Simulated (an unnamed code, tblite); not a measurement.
**MnI2: spin-state energies by level**

Aim: set other spin states of MnI2 against its sextet, on many levels of theory.

Computed with the unnamed code, Gaussian basis. Level: as each input shows.

The runs, in order: doublet, relaxed (GFN1-xTB, GFN2-xTB, PBE0-D4/def2-TZVP, PBE-D4/def2-TZVP, LDA/def2-TZVP, BHLYP-D4/def2-TZVP, HSE06-D4/def2-TZVP, BLYP-D4/def2-TZVP, B3LYP-D4/def2-TZVP, HF/def2-TZVP, LC-ωPBE/def2-TZVP, CAM-B3LYP-D4/def2-TZVP, revPBE-D4/def2-TZVP, PBE+5HF/def2-TZVP, PBE+10HF/def2-TZVP, PBE+15HF/def2-TZVP, MP2/def2-TZVP, RPA/def2-TZVP); quartet, relaxed (GFN1-xTB, GFN2-xTB, PBE0-D4/def2-TZVP, PBE-D4/def2-TZVP, r2SCAN-D4/def2-TZVP, LDA/def2-TZVP, r2SCANh-D4/def2-TZVP, HSE06-D4/def2-TZVP, B3LYP-D4/def2-TZVP, HF/def2-TZVP, r2SCAN0-D4/def2-TZVP); the sextet's energies come from earlier runs.

18 further runs of the same task are left out: 1 for a known fault of the program, 17 that didn't finish.

**1. The relaxed structure**

The sextet was relaxed beforehand with B3LYP-D4/def2-TZVP.

3 atoms, charge 0, spin multiplicity 6.

Atoms are counted from 1 here; the program's logs count them from 0.

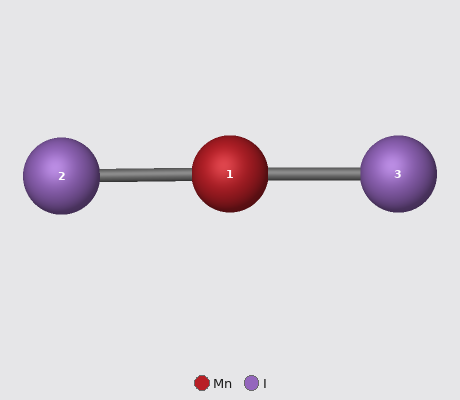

The structure; manganese red, iodine purple; atoms are numbered from 1 in the order of the file.

Formally the metal is d5. I takes a core potential in the def2 sets. No spin-orbit coupling is included.

**2. Relaxing the doublet**

Input file in.yaml:

```yaml
crystal:
  periodic: [false, false, false]
  atoms:
    - {symbol: Mn, position_ang: [-0.010133, -0.005856, -0.000292]}
    - {symbol: I, position_ang: [-0.045099, -0.036888, 2.536615]}
    - {symbol: I, position_ang: [0.055232, 0.042735, -2.536323]}
basis:
  gaussian: {orbitals: def2-TZVP}
magnetization: {spin_polarized: true, initial_magnetization: 1}
hamiltonian: {xc: {name: B3LYP}, dispersion: d4}
scf: {lower_state_search: "off"}
output: {orbitals: {seedname: orbitals}}
relax: {f_tol: 0.02, max_steps: 100}
```

Launch:

```
> dft run in.yaml --threads 2 --pin off --events-out ev --progress --plain --max-ram 4352MiB
```

The log of the run, shortened:

```text
Functional definition: B3LYP
  name "B3LYP"
  cite "Stephens, Devlin, Chabalowski & Frisch, J. Phys. Chem. 98, 11623 (1994) doi:10.1021/j100096a001"
  cite "Becke, Phys. Rev. A 38, 3098 (1988) doi:10.1103/PhysRevA.38.3098"
  cite "Lee, Yang & Parr, Phys. Rev. B 37, 785 (1988) doi:10.1103/PhysRevB.37.785"
  cite "Vosko, Wilk & Nusair, Can. J. Phys. 58, 1200 (1980) doi:10.1139/p80-159"
[...]
1425 factors; integrals over basis functions are off by at most 2.5e-4 eV
[...]
mean field -47529.69748000 eV, -1746.6841656041 hartree, gradient 3.9e-6 eV, S^2 2.711413; 0 other end points of the search recorded, 0 dependent functions left out
[...]
relax step   3: F+E_penalty+E_count = -47529.87041037 eV  Δ(F+E_penalty+E_count) = -1.385e-3 eV  max|allowed force component| = 6.932e-3 eV/Å  Δτ_max = 0.0124 Å  (46 SCF iters, accepted)
Total energy: -47529.87062486 eV, -1746.6905285604 hartree
Atom 0 at    -0.006685    -0.003866    -0.000193 Å, force     0.002947     0.001625     0.000084 eV/Å
Atom 1 at    -0.046214    -0.037400     2.505763 Å, force    -0.001337    -0.000705    -0.006932 eV/Å
Atom 2 at     0.052899     0.041257    -2.505571 Å, force    -0.001610    -0.000920     0.006848 eV/Å
Dipole moment:    -0.005147    -0.002973    -0.000148 e Å
Checks for a lower state left out: stability, starts, cluster_reference, orbital_swaps, neighbouring_geometries, increment
```

It took 3.1 min on 2 threads of Arm Neoverse N1, shared host; peak memory 0.95 GiB.

Along the way:

| step | energy from step 1 (eV) | largest force component (eV/Å) |
| --- | --- | --- |
| 1 | 0.0000 | 0.2975 |
| 2 | -0.0082 | 0.1193 |
| 3 | -0.0096 | 0.0069 |

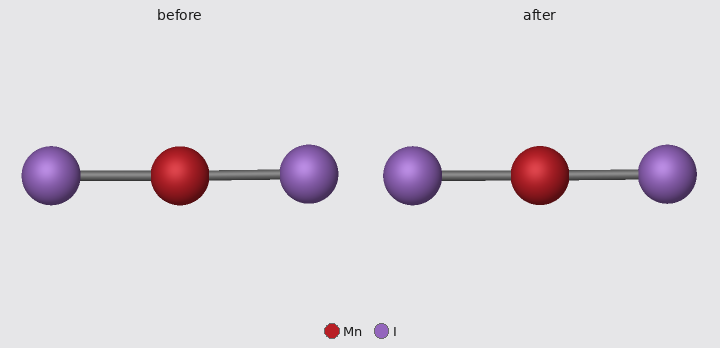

Before and after, at one scale.

Close pairs (by a distance rule), those that changed most:

```
  bond  before (Å)  after (Å)  change (Å)
Mn1–I2       2.537      2.506      -0.031
Mn1–I3       2.537      2.506      -0.031
```

**3. Doublet, GFN1-xTB**

Tight binding, by tblite at 300 K electronic temperature and without a spin-polarisation term:

```python
tblite.interface.Calculator('GFN1-xTB', numbers, positions, charge=0, uhf=1).singlepoint()
```

Energy -278.8027 eV.

**4. Doublet, GFN2-xTB**

Tight binding, by tblite at 300 K electronic temperature and without a spin-polarisation term:

```python
tblite.interface.Calculator('GFN2-xTB', numbers, positions, charge=0, uhf=1).singlepoint()
```

Energy -285.0071 eV.

**5. Doublet, PBE0-D4/def2-TZVP**

start.molden holds the orbitals of an earlier run on this state, given as this run's starting guess.

Input file in.yaml:

```yaml
crystal:
  periodic: [false, false, false]
  atoms:
    - {symbol: Mn, position_ang: [-0.006685, -0.003866, -0.000193]}
    - {symbol: I, position_ang: [-0.046214, -0.037400, 2.505763]}
    - {symbol: I, position_ang: [0.052899, 0.041257, -2.505571]}
basis:
  gaussian: {orbitals: def2-TZVP, initial_orbitals: start.molden}
magnetization: {spin_polarized: true, initial_magnetization: 1}
hamiltonian: {xc: pbe0, dispersion: d4}
scf: {omitted_lower_state_checks: [starts]}
output: {orbitals: {seedname: orbitals}}
```

The command is unchanged.

The log of the run, shortened:

```text
Functional definition: PBE0
  name "PBE0"
  cite "Adamo & Barone, J. Chem. Phys. 110, 6158 (1999) doi:10.1063/1.478522"
  cite "Perdew, Burke & Ernzerhof, Phys. Rev. Lett. 77, 3865 (1996) doi:10.1103/PhysRevLett.77.3865"
  parent pbe
[...]
1388 factors; integrals over basis functions are off by at most 2.5e-4 eV
[...]
mean field -47518.57966030 eV, -1746.2755932661 hartree, gradient 8.3e-6 eV, S^2 2.725649; 0 other end points of the search recorded, 0 dependent functions left out
reference -47518.57968513 eV, -1746.2755941784 hartree; 38, 37 occupied and 107, 108 virtual orbitals, 1388 factors
Total energy: -47518.66693713 eV, -1746.2788006301 hartree
Checks for a lower state left out: starts
```

Run time: 92 s. Hardware: 2 threads of Arm Neoverse N1, shared host; peak memory 0.76 GiB.

Report: HOMO -7.62 eV, LUMO -3.69 eV (over both spins); ⟨S²⟩ 2.726 (pure: 0.75). Doubts: spin contamination.

**6. Doublet, PBE-D4/def2-TZVP**

Changes to in.yaml since step 5:

```diff
@@ -9,3 +9,3 @@
 magnetization: {spin_polarized: true, initial_magnetization: 1}
-hamiltonian: {xc: pbe0, dispersion: d4}
+hamiltonian: {xc: pbe, dispersion: d4}
 scf: {omitted_lower_state_checks: [starts]}
```

The command is unchanged.

The log of the run, shortened:

```text
Functional definition: PBE
  name "PBE"
  cite "Perdew, Burke & Ernzerhof, Phys. Rev. Lett. 77, 3865 (1996) doi:10.1103/PhysRevLett.77.3865"
  parent pbe
[...]
1176 factors; their error is unknown
[...]
mean field -47516.91944737 eV, -1746.2145815661 hartree, gradient 8.0e-6 eV, S^2 2.692890; 0 other end points of the search recorded, 0 dependent functions left out
reference -47516.91948144 eV, -1746.2145828180 hartree; 38, 37 occupied and 107, 108 virtual orbitals, 1176 factors
Total energy: -47517.01869674 eV, -1746.2182289132 hartree
Checks for a lower state left out: starts
```

Wall time 46 s (2 threads of Arm Neoverse N1, shared host).

Report: HOMO -5.79 eV, LUMO -4.99 eV (over both spins); ⟨S²⟩ 2.693 (pure: 0.75). Doubts: spin contamination.

**7. Doublet, LDA/def2-TZVP**

Changes to in.yaml since step 6:

```diff
@@ -9,3 +9,3 @@
 magnetization: {spin_polarized: true, initial_magnetization: 1}
-hamiltonian: {xc: pbe, dispersion: d4}
+hamiltonian: {xc: lda}
 scf: {omitted_lower_state_checks: [starts]}
```

Same command.

The log of the run, shortened:

```text
Functional definition: SPW92
  name "SPW92"
  cite "Dirac, Proc. Camb. Phil. Soc. 26, 376 (1930) doi:10.1017/S0305004100016108"
  cite "Slater, Phys. Rev. 81, 385 (1951) doi:10.1103/PhysRev.81.385"
  cite "Perdew & Wang, Phys. Rev. B 45, 13244 (1992) doi:10.1103/PhysRevB.45.13244"
[...]
1176 factors; their error is unknown
[...]
mean field -47436.87018416 eV, -1743.2728254023 hartree, gradient 7.8e-6 eV, S^2 2.662274; 4 other end points of the search recorded, 0 dependent functions left out
reference -47436.87021543 eV, -1743.2728265515 hartree; 38, 37 occupied and 107, 108 virtual orbitals, 1176 factors
Total energy: -47436.87021543 eV, -1743.2728265515 hartree
Checks for a lower state left out: starts
```

It took 94 s on 2 threads of Arm Neoverse N1, shared host.

HOMO -5.49 eV, LUMO -5.41 eV (over both spins); ⟨S²⟩ 2.662 (pure: 0.75). Doubts: spin contamination.

**8. Doublet, BHLYP-D4/def2-TZVP**

Changes to in.yaml since step 7:

```diff
@@ -9,3 +9,3 @@
 magnetization: {spin_polarized: true, initial_magnetization: 1}
-hamiltonian: {xc: lda}
+hamiltonian: {xc: {name: BHLYP}, dispersion: d4}
 scf: {omitted_lower_state_checks: [starts]}
```

Same command.

The log of the run, shortened:

```text
Functional definition: BHLYP
  name "BHLYP"
  cite "Becke, J. Chem. Phys. 98, 1372 (1993) doi:10.1063/1.464304"
  cite "Becke, Phys. Rev. A 38, 3098 (1988) doi:10.1103/PhysRevA.38.3098"
  cite "Lee, Yang & Parr, Phys. Rev. B 37, 785 (1988) doi:10.1103/PhysRevB.37.785"
[...]
1388 factors; integrals over basis functions are off by at most 2.5e-4 eV
[...]
mean field -47520.36311418 eV, -1746.3411339870 hartree, gradient 7.4e-6 eV, S^2 2.736697; 0 other end points of the search recorded, 0 dependent functions left out
reference -47520.36326024 eV, -1746.3411393546 hartree; 38, 37 occupied and 107, 108 virtual orbitals, 1388 factors
Total energy: -47520.55533402 eV, -1746.3481979358 hartree
Checks for a lower state left out: starts
```

It took 1.9 min on 2 threads of Arm Neoverse N1, shared host; peak memory 0.76 GiB.

HOMO -8.64 eV, LUMO -2.40 eV (over both spins); ⟨S²⟩ 2.737 (pure: 0.75). Doubts: spin contamination.

**9. Doublet, HSE06-D4/def2-TZVP**

Changes to in.yaml since step 8:

```diff
@@ -9,3 +9,3 @@
 magnetization: {spin_polarized: true, initial_magnetization: 1}
-hamiltonian: {xc: {name: BHLYP}, dispersion: d4}
+hamiltonian: {xc: hse06, dispersion: d4}
 scf: {omitted_lower_state_checks: [starts]}
```

Launched as before.

The log of the run, shortened:

```text
Functional definition: HSE06
  name "HSE06"
  cite "Heyd, Scuseria & Ernzerhof, J. Chem. Phys. 118, 8207 (2003) doi:10.1063/1.1564060"
  cite "Krukau, Vydrov, Izmaylov & Scuseria, J. Chem. Phys. 125, 224106 (2006) doi:10.1063/1.2404663"
  cite "Heyd & Scuseria, J. Chem. Phys. 120, 7274 (2004) doi:10.1063/1.1668634"
  cite "Ernzerhof & Perdew, J. Chem. Phys. 109, 3313 (1998) doi:10.1063/1.476928"
[...]
1388 factors; integrals over basis functions are off by at most 2.5e-4 eV
70 factors; integrals over basis functions are off by at most 1.3e-6 eV
[...]
mean field -47518.30827988 eV, -1746.2656202194 hartree, gradient 3.0e-6 eV, S^2 2.725050; 0 other end points of the search recorded, 0 dependent functions left out
reference -47518.30831295 eV, -1746.2656214347 hartree; 38, 37 occupied and 107, 108 virtual orbitals, 1388 factors
Total energy: -47518.39400161 eV, -1746.2687704349 hartree
Checks for a lower state left out: starts
```

Run time: 95 s. Hardware: 2 threads of Arm Neoverse N1, shared host; peak memory 0.78 GiB.

HOMO -7.23 eV, LUMO -4.07 eV (over both spins); ⟨S²⟩ 2.725 (pure: 0.75). Doubts: spin contamination.

**10. Doublet, BLYP-D4/def2-TZVP**

Changes to in.yaml since step 9:

```diff
@@ -9,3 +9,3 @@
 magnetization: {spin_polarized: true, initial_magnetization: 1}
-hamiltonian: {xc: hse06, dispersion: d4}
+hamiltonian: {xc: {name: BLYP}, dispersion: d4}
 scf: {omitted_lower_state_checks: [starts]}
```

Same command.

The log of the run, shortened:

```text
Functional definition: BLYP
  name "BLYP"
  cite "Becke, Phys. Rev. A 38, 3098 (1988) doi:10.1103/PhysRevA.38.3098"
  cite "Lee, Yang & Parr, Phys. Rev. B 37, 785 (1988) doi:10.1103/PhysRevB.37.785"
[...]
1176 factors; their error is unknown
[...]
mean field -47522.47025458 eV, -1746.4185699686 hartree, gradient 6.3e-6 eV, S^2 2.677742; 0 other end points of the search recorded, 0 dependent functions left out
reference -47522.47054134 eV, -1746.4185805067 hartree; 38, 37 occupied and 107, 108 virtual orbitals, 1176 factors
Total energy: -47522.66736559 eV, -1746.4258136647 hartree
Checks for a lower state left out: starts
```

Wall time 46 s (2 threads of Arm Neoverse N1, shared host).

Report: HOMO -5.68 eV, LUMO -4.84 eV (over both spins); ⟨S²⟩ 2.678 (pure: 0.75). Doubts: spin contamination.

**11. Doublet, B3LYP-D4/def2-TZVP**

Changes to in.yaml since step 10:

```diff
@@ -9,3 +9,3 @@
 magnetization: {spin_polarized: true, initial_magnetization: 1}
-hamiltonian: {xc: {name: BLYP}, dispersion: d4}
+hamiltonian: {xc: {name: B3LYP}, dispersion: d4}
 scf: {omitted_lower_state_checks: [starts]}
```

Launched as before.

The log of the run, shortened:

```text
Functional definition: B3LYP
  name "B3LYP"
  cite "Stephens, Devlin, Chabalowski & Frisch, J. Phys. Chem. 98, 11623 (1994) doi:10.1021/j100096a001"
  cite "Becke, Phys. Rev. A 38, 3098 (1988) doi:10.1103/PhysRevA.38.3098"
  cite "Lee, Yang & Parr, Phys. Rev. B 37, 785 (1988) doi:10.1103/PhysRevB.37.785"
  cite "Vosko, Wilk & Nusair, Can. J. Phys. 58, 1200 (1980) doi:10.1139/p80-159"
[...]
1388 factors; integrals over basis functions are off by at most 2.5e-4 eV
[...]
mean field -47529.70491460 eV, -1746.6844388205 hartree, gradient 6.5e-6 eV, S^2 2.709552; 0 other end points of the search recorded, 0 dependent functions left out
reference -47529.70512910 eV, -1746.6844467030 hartree; 38, 37 occupied and 107, 108 virtual orbitals, 1388 factors
Total energy: -47529.87062426 eV, -1746.6905285380 hartree
Checks for a lower state left out: starts
```

Wall time 97 s (2 threads of Arm Neoverse N1, shared host); peak memory 0.76 GiB.

From the report: HOMO -7.33 eV, LUMO -4.06 eV (over both spins); ⟨S²⟩ 2.710 (pure: 0.75). Doubts: spin contamination.

**12. Doublet, HF/def2-TZVP**

Changes to in.yaml since step 11:

```diff
@@ -9,3 +9,3 @@
 magnetization: {spin_polarized: true, initial_magnetization: 1}
-hamiltonian: {xc: {name: B3LYP}, dispersion: d4}
+hamiltonian: {xc: hf}
 scf: {omitted_lower_state_checks: [starts]}
```

Same command.

The log of the run, shortened:

```text
Functional definition: HF
  name "HF"
  cite "Fock, Z. Phys. 61, 126 (1930) doi:10.1007/BF01340294"
  parent pbe
[...]
1388 factors; integrals over basis functions are off by at most 2.5e-4 eV
[...]
mean field -47434.22055401 eV, -1743.1754532904 hartree, gradient 5.3e-6 eV, S^2 2.755465; 0 other end points of the search recorded, 0 dependent functions left out
reference -47434.22055401 eV, -1743.1754532904 hartree; 38, 37 occupied and 107, 108 virtual orbitals, 1388 factors
Total energy: -47434.22055401 eV, -1743.1754532904 hartree
Checks for a lower state left out: starts
```

Wall time 41 s (2 threads of Arm Neoverse N1, shared host); peak memory 0.67 GiB.

From the report: HOMO -10.15 eV, LUMO 0.36 eV (over both spins); ⟨S²⟩ 2.755 (pure: 0.75). Doubts: spin contamination.

**13. Doublet, LC-ωPBE/def2-TZVP**

Changes to in.yaml since step 12:

```diff
@@ -9,3 +9,3 @@
 magnetization: {spin_polarized: true, initial_magnetization: 1}
-hamiltonian: {xc: hf}
+hamiltonian: {xc: {name: LC-wPBE}}
 scf: {omitted_lower_state_checks: [starts]}
```

Launched as before.

The log of the run, shortened:

```text
Functional definition: LC-wPBE
  name "LC-wPBE"
  cite "Vydrov & Scuseria, J. Chem. Phys. 125, 234109 (2006) doi:10.1063/1.2409292"
  cite "Heyd & Scuseria, J. Chem. Phys. 120, 7274 (2004) doi:10.1063/1.1668634"
  cite "Ernzerhof & Perdew, J. Chem. Phys. 109, 3313 (1998) doi:10.1063/1.476928"
  cite "Perdew, Burke & Ernzerhof, Phys. Rev. Lett. 77, 3865 (1996) doi:10.1103/PhysRevLett.77.3865"
  parent pbe
[...]
1176 factors; their error is unknown
300 factors; integrals over basis functions are off by at most 2.1e-4 eV
[...]
mean field -47520.39962398 eV, -1746.3424756973 hartree, gradient 2.0e-6 eV, S^2 2.730908; 0 other end points of the search recorded, 0 dependent functions left out
reference -47520.39962398 eV, -1746.3424756975 hartree; 38, 37 occupied and 107, 108 virtual orbitals, 1176 factors
Total energy: -47520.39962398 eV, -1746.3424756975 hartree
Checks for a lower state left out: starts
```

It took 77 s on 2 threads of Arm Neoverse N1, shared host.

Report: HOMO -10.18 eV, LUMO -1.65 eV (over both spins); ⟨S²⟩ 2.731 (pure: 0.75). Doubts: spin contamination.

**14. Doublet, CAM-B3LYP-D4/def2-TZVP**

Changes to in.yaml since step 13:

```diff
@@ -9,3 +9,3 @@
 magnetization: {spin_polarized: true, initial_magnetization: 1}
-hamiltonian: {xc: {name: LC-wPBE}}
+hamiltonian: {xc: {name: CAM-B3LYP}, dispersion: d4}
 scf: {omitted_lower_state_checks: [starts]}
```

Same command.

The log of the run, shortened:

```text
Functional definition: CAM-B3LYP
  name "CAM-B3LYP"
  cite "Yanai, Tew & Handy, Chem. Phys. Lett. 393, 51 (2004) doi:10.1016/j.cplett.2004.06.011"
  cite "Iikura, Tsuneda, Yanai & Hirao, J. Chem. Phys. 115, 3540 (2001) doi:10.1063/1.1383587"
  cite "Becke, Phys. Rev. A 38, 3098 (1988) doi:10.1103/PhysRevA.38.3098"
  cite "Lee, Yang & Parr, Phys. Rev. B 37, 785 (1988) doi:10.1103/PhysRevB.37.785"
[...]
1388 factors; integrals over basis functions are off by at most 2.5e-4 eV
236 factors; integrals over basis functions are off by at most 1.1e-4 eV
[...]
mean field -47525.47653143 eV, -1746.5290486049 hartree, gradient 2.4e-6 eV, S^2 2.718486; 0 other end points of the search recorded, 0 dependent functions left out
reference -47525.47663608 eV, -1746.5290524507 hartree; 38, 37 occupied and 107, 108 virtual orbitals, 1388 factors
Total energy: -47525.57217174 eV, -1746.5325633217 hartree
Checks for a lower state left out: starts
```

Wall time 2.1 min (2 threads of Arm Neoverse N1, shared host); peak memory 0.83 GiB.

From the report: HOMO -8.88 eV, LUMO -2.67 eV (over both spins); ⟨S²⟩ 2.718 (pure: 0.75). Doubts: spin contamination.

**15. Doublet, revPBE-D4/def2-TZVP**

Changes to in.yaml since step 14:

```diff
@@ -9,3 +9,3 @@
 magnetization: {spin_polarized: true, initial_magnetization: 1}
-hamiltonian: {xc: {name: CAM-B3LYP}, dispersion: d4}
+hamiltonian: {xc: {name: revPBE}, dispersion: d4}
 scf: {omitted_lower_state_checks: [starts]}
```

Same command.

The log of the run, shortened:

```text
Functional definition: revPBE
  name "revPBE"
  cite "Zhang & Yang, Phys. Rev. Lett. 80, 890 (1998) doi:10.1103/PhysRevLett.80.890"
  cite "Perdew, Burke & Ernzerhof, Phys. Rev. Lett. 77, 3865 (1996) doi:10.1103/PhysRevLett.77.3865"
[...]
1176 factors; their error is unknown
[...]
mean field -47523.45401048 eV, -1746.4547223309 hartree, gradient 9.5e-6 eV, S^2 2.698285; 0 other end points of the search recorded, 0 dependent functions left out
reference -47523.45405292 eV, -1746.4547238906 hartree; 38, 37 occupied and 107, 108 virtual orbitals, 1176 factors
Total energy: -47523.62881855 eV, -1746.4611464092 hartree
Checks for a lower state left out: starts
```

Run time: 46 s. Hardware: 2 threads of Arm Neoverse N1, shared host.

Report: HOMO -5.76 eV, LUMO -4.91 eV (over both spins); ⟨S²⟩ 2.698 (pure: 0.75). Doubts: spin contamination.

**16. Doublet, PBE+5HF/def2-TZVP**

Changes to in.yaml since step 15:

```diff
@@ -9,3 +9,3 @@
 magnetization: {spin_polarized: true, initial_magnetization: 1}
-hamiltonian: {xc: {name: revPBE}, dispersion: d4}
+hamiltonian: {xc: {text: "exchange = 0.95*pbe_x + 0.05*exact_x\ncorrelation = pbe_c"}}
 scf: {omitted_lower_state_checks: [starts]}
```

The command is unchanged.

The log of the run, shortened:

```text
Functional definition: unnamed
[...]
1388 factors; integrals over basis functions are off by at most 2.5e-4 eV
[...]
mean field -47517.19717601 eV, -1746.2247879053 hartree, gradient 9.9e-6 eV, S^2 2.701406; 0 other end points of the search recorded, 0 dependent functions left out
reference -47517.19720819 eV, -1746.2247890878 hartree; 38, 37 occupied and 107, 108 virtual orbitals, 1388 factors
Total energy: -47517.19720819 eV, -1746.2247890878 hartree
Checks for a lower state left out: starts
```

Wall time 83 s (2 threads of Arm Neoverse N1, shared host); peak memory 0.76 GiB.

From the report: HOMO -6.26 eV, LUMO -4.78 eV (over both spins); ⟨S²⟩ 2.701 (pure: 0.75). Doubts: spin contamination.

**17. Doublet, PBE+10HF/def2-TZVP**

Changes to in.yaml since step 16:

```diff
@@ -9,3 +9,3 @@
 magnetization: {spin_polarized: true, initial_magnetization: 1}
-hamiltonian: {xc: {text: "exchange = 0.95*pbe_x + 0.05*exact_x\ncorrelation = pbe_c"}}
+hamiltonian: {xc: {text: "exchange = 0.90*pbe_x + 0.10*exact_x\ncorrelation = pbe_c"}}
 scf: {omitted_lower_state_checks: [starts]}
```

Same command.

The log of the run, shortened:

```text
Functional definition: unnamed
[...]
1388 factors; integrals over basis functions are off by at most 2.5e-4 eV
[...]
mean field -47517.50318820 eV, -1746.2360336458 hartree, gradient 6.9e-6 eV, S^2 2.708691; 0 other end points of the search recorded, 0 dependent functions left out
reference -47517.50321847 eV, -1746.2360347584 hartree; 38, 37 occupied and 107, 108 virtual orbitals, 1388 factors
Total energy: -47517.50321847 eV, -1746.2360347584 hartree
Checks for a lower state left out: starts
```

It took 90 s on 2 threads of Arm Neoverse N1, shared host; peak memory 0.76 GiB.

From the report: HOMO -6.67 eV, LUMO -4.55 eV (over both spins); ⟨S²⟩ 2.709 (pure: 0.75). Doubts: spin contamination.

**18. Doublet, PBE+15HF/def2-TZVP**

Changes to in.yaml since step 17:

```diff
@@ -9,3 +9,3 @@
 magnetization: {spin_polarized: true, initial_magnetization: 1}
-hamiltonian: {xc: {text: "exchange = 0.90*pbe_x + 0.10*exact_x\ncorrelation = pbe_c"}}
+hamiltonian: {xc: {text: "exchange = 0.85*pbe_x + 0.15*exact_x\ncorrelation = pbe_c"}}
 scf: {omitted_lower_state_checks: [starts]}
```

Same command.

The log of the run, shortened:

```text
Functional definition: unnamed
[...]
1388 factors; integrals over basis functions are off by at most 2.5e-4 eV
[...]
mean field -47517.83651791 eV, -1746.2482832866 hartree, gradient 9.4e-6 eV, S^2 2.715059; 0 other end points of the search recorded, 0 dependent functions left out
reference -47517.83654631 eV, -1746.2482843306 hartree; 38, 37 occupied and 107, 108 virtual orbitals, 1388 factors
Total energy: -47517.83654631 eV, -1746.2482843306 hartree
Checks for a lower state left out: starts
```

Run time: 90 s. Hardware: 2 threads of Arm Neoverse N1, shared host; peak memory 0.76 GiB.

HOMO -7.03 eV, LUMO -4.28 eV (over both spins); ⟨S²⟩ 2.715 (pure: 0.75). Doubts: spin contamination.

(Continued in part 2 of 2.)
